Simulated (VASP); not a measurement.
# The crystal structure of CsCaF₃

CsCaF₃ in the cubic space group Pm3̄m; a = 4.416 Å. This is the relaxed structure, by LDA in VASP.

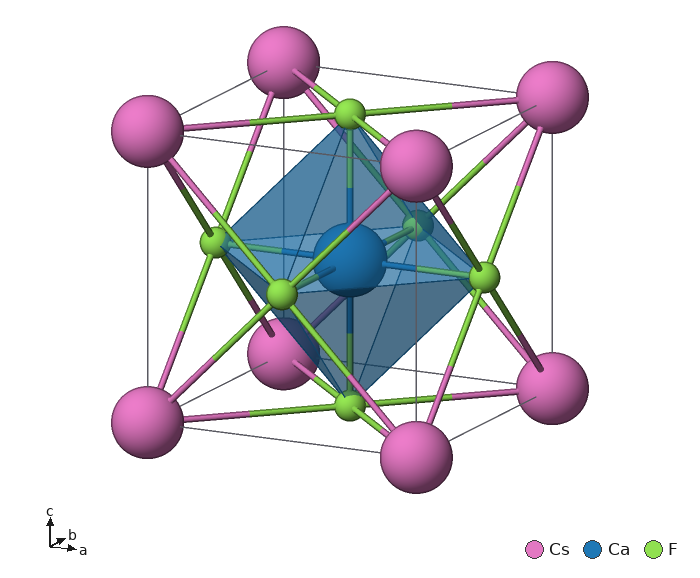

The Ca atoms sit inside the shaded polyhedra. The frame is the conventional cell.

Around each Cs lie twelve F, at the corners of a regular cuboctahedron, 3.12 Å away. Around each Ca lie six F, at the corners of a regular octahedron, 2.21 Å away. The CsF₁₂ cuboctahedra share faces and corners with one another. The CaF₆ octahedra share corners with one another. Each F is bound to two Ca and four Cs. The bonds link all atoms into one three-dimensional net.

With 1 formula unit in a cell of 86.1 Å³ the density is 4.44 g/cm³.

Cost of the run (VASP, cell relaxation, LDA, CsCaF3, 5 atoms, k-mesh 6×6×6, cutoff 560 eV): 7.6 s of wall time on 8 MPI ranks of Intel Xeon 6975P-C (Granite Rapids), shared host.
